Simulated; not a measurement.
## STM study: CuPd(100) (Pm-3m bulk, 7 atomic planes (those closer than 0.6 Å count as one), 9 Å, Cu-terminated, slab composition Cu4Pd3)

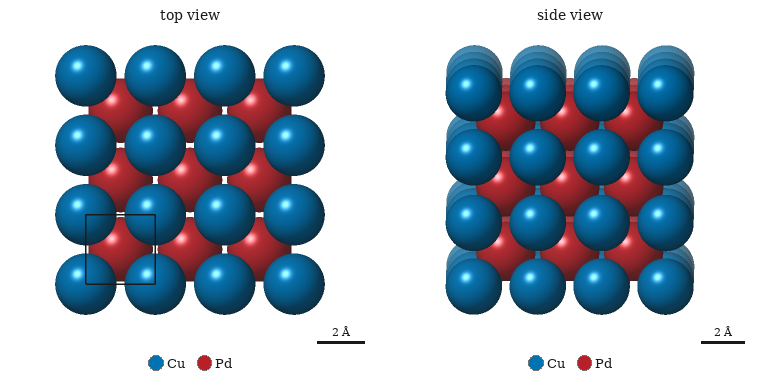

The relaxed structure from above and from the side.

Level of theory: DFT PBE, scalar-relativistic, plane waves, PAW. Cutoff 420 eV, 17 × 17 k-points, Gaussian smearing 0.1 eV, dipole correction. The slab is a cut without reconstruction beyond its cell, at the source's lattice constants, with its lower half held fixed and the rest relaxed. No spin polarisation. The run couldn't confirm all of its levels under its output density. The run warns that the functional's potential is rough in the thin density of the vacuum, where the tip is; weak contrasts and barriers may feel it.

Tersoff–Hamann simulation (s-wave tip); biases are sample biases. Bias windows are sharp sums over the levels of the k mesh.

The calculation's input:

```yaml
crystal:
  lattice:
    - [2.988, 0.0, 0.0]
    - [0.0, 2.988, 0.0]
    - [0.0, 0.0, 26.9640000626]
  atoms:
    - { symbol: Cu, position: [0.0, 0.0, 0.3337783704] }
    - { symbol: Pd, position: [0.5, 0.5, 0.3891855803] }
    - { symbol: Cu, position: [0.0, 0.0, 0.4445927901] }
    - { symbol: Pd, position: [0.5, 0.5, 0.5020707538] }
    - { symbol: Cu, position: [0.0, 0.0, 0.5590844652] }
    - { symbol: Pd, position: [0.5, 0.5, 0.616584324] }
    - { symbol: Cu, position: [0.0, 0.0, 0.6707262796] }
basis:
  ecutwfc: 420.0
  fft_grid_basis: typed
kpoints:
  mp_grid: { grid: [17, 17, 1] }
hamiltonian:
  xc: pbe
  pseudopotentials: { kind: paw }
scf:
  occupations: { method: gaussian, width: 0.1 }
output:
  forces: true
  eigenvalues: true
  band_densities:
    - { e_range: [-2.0, -1.0] }
    - { e_range: [-1.0, -0.5] }
    - { e_range: [-0.5, -0.25] }
    - { e_range: [-0.25, 0.0] }
    - { e_range: [0.0, 0.25] }
    - { e_range: [0.25, 0.5] }
    - { e_range: [0.5, 1.0] }
    - { e_range: [1.0, 1.5] }
  band_residual_tolerance: 1.0e-05
  write_potential: true
  elf: true
  write_density: true
  volumetric_format: npy
efield:
  axis: 3
  dipole_correction: true
  ramp_width: 0.04
checkpoint:
  read: start.run
  write: ck
  compress: false
  write_wavefunctions: false
  write_every: 100000
```

Command:

```sh
dft run input.yaml --threads 1 --pin off --max-ram 2211MiB --backend cpu --events-out ev --progress --plain --runs-dir out
```

This last single point, started from the relaxation's saved density, took 3.2 min on 1 thread of Arm Neoverse V1, on a shared host, peak memory 0.8 GiB.

Part 1: One image

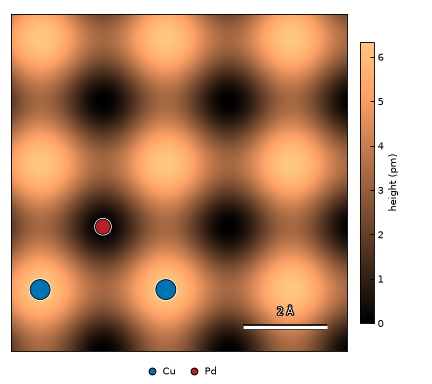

Constant-current image at a set point of 1.7 × 10⁻⁴ e/Å³ of this surface, sample bias +1.50 V. The atoms seen from above are drawn over one corner (deeper ones smaller).

Q: What lies under the maxima and minima of this image?

A: The brightest spots lie over the top Cu atoms; the darkest points are over the Pd atoms 1.5 Å below the top plane. The corrugation is 6 pm at a mean tip height of 3.5 Å. So weak a contrast (6 pm) depends on the k-mesh and on the tip.

Part 2: Approach curves

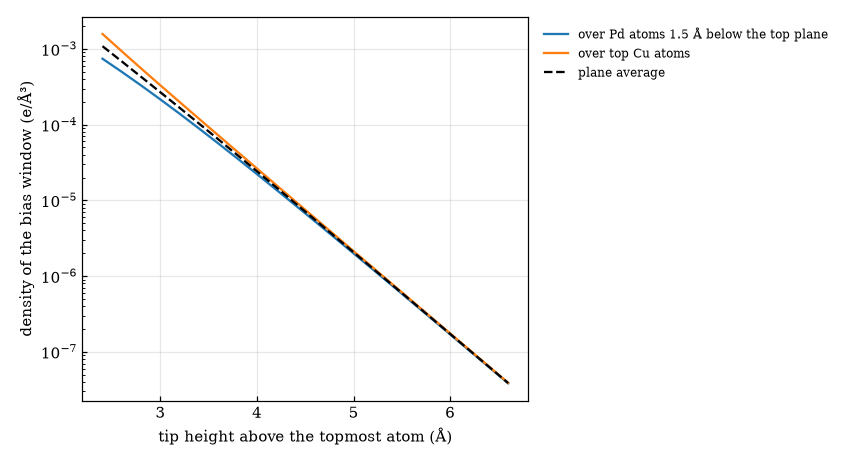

Approach curves over this surface at a sample bias of −1.00 V.

Q: Estimate the decay constant and the apparent barrier, and compare with the vacuum level, which the run puts 4.53 eV above zero bias.

A: Near 4 Å the plane average falls as exp(−2.44 z/Å), a factor of 11 per ångström, which gives an apparent barrier of 5.7 eV (0.952 eV Å² times the slope squared). The apparent barrier is above 4.53 eV. At 4 Å the 0.25 eV of states nearest the highest filled state carry 18 % of the density, so deeper states, or ones away from the zone centre, set the barrier.

Part 3: States by depth

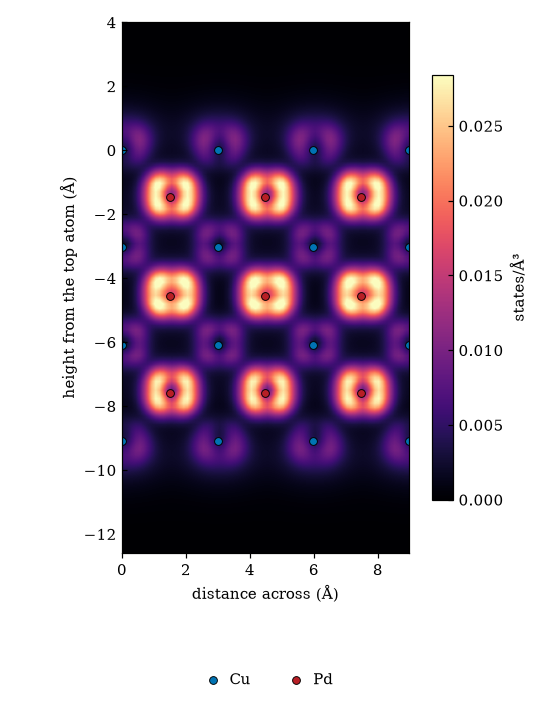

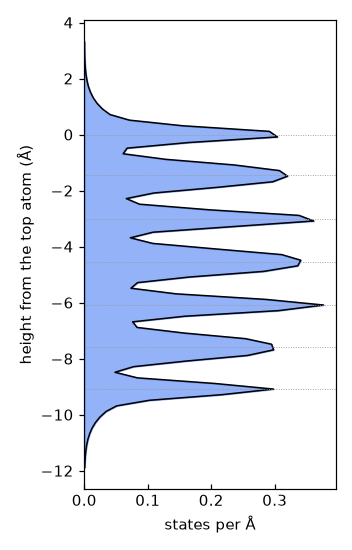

Density of all states between −0.25 and 0.00 eV (zero: the Fermi level) of this surface: side view, averaged along the second cell vector, and the full density summed over planes, the part near the nuclei included (dotted lines mark the atomic planes).

The first picture shows the smooth PAW orbitals' density alone, which lacks about 58 % of these states' charge, near the nuclei; the shares below count all of it.

Q: How is this energy window spread over the atomic planes?

A: The window holds 2.1 states per cell. Shares by plane (space cut midway between planes), top to bottom: Cu 12 %, Pd 16 %, Cu 14 %, Pd 18 %, Cu 14 %, Pd 15 %, Cu 11 %; the outer planes' shares include the vacuum, and density in a gap between layers is shared out between the planes on either side.

Part 4: Bias series

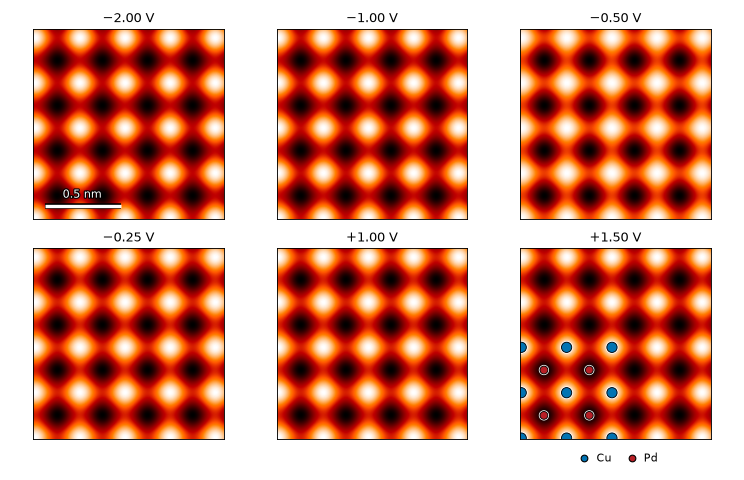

Constant-current images of this surface at 6 sample biases, each on its own colour scale; the last has the atoms seen from above drawn over one corner (deeper ones smaller).

Q: How do the images change with bias?

A:
| bias | set point (e/Å³) | corrugation | brightest over |
| --- | --- | --- | --- |
| −2.00 V | 3.9 × 10⁻⁴ | 15 pm | top Cu atoms |
| −1.00 V | 2.7 × 10⁻⁴ | 19 pm | top Cu atoms |
| −0.50 V | 8.9 × 10⁻⁵ | 9 pm | top Cu atoms |
| −0.25 V | 4.6 × 10⁻⁵ | 13 pm | top Cu atoms |
| +1.00 V | 1.3 × 10⁻⁴ | 15 pm | top Cu atoms |
| +1.50 V | 4.3 × 10⁻⁴ | 11 pm | top Cu atoms |

The slab has states at the Fermi level, so this model gives a current down to small biases. Its work function (top face) is 4.53 eV.

The weakest contrasts here depend on the k mesh and on the tip.
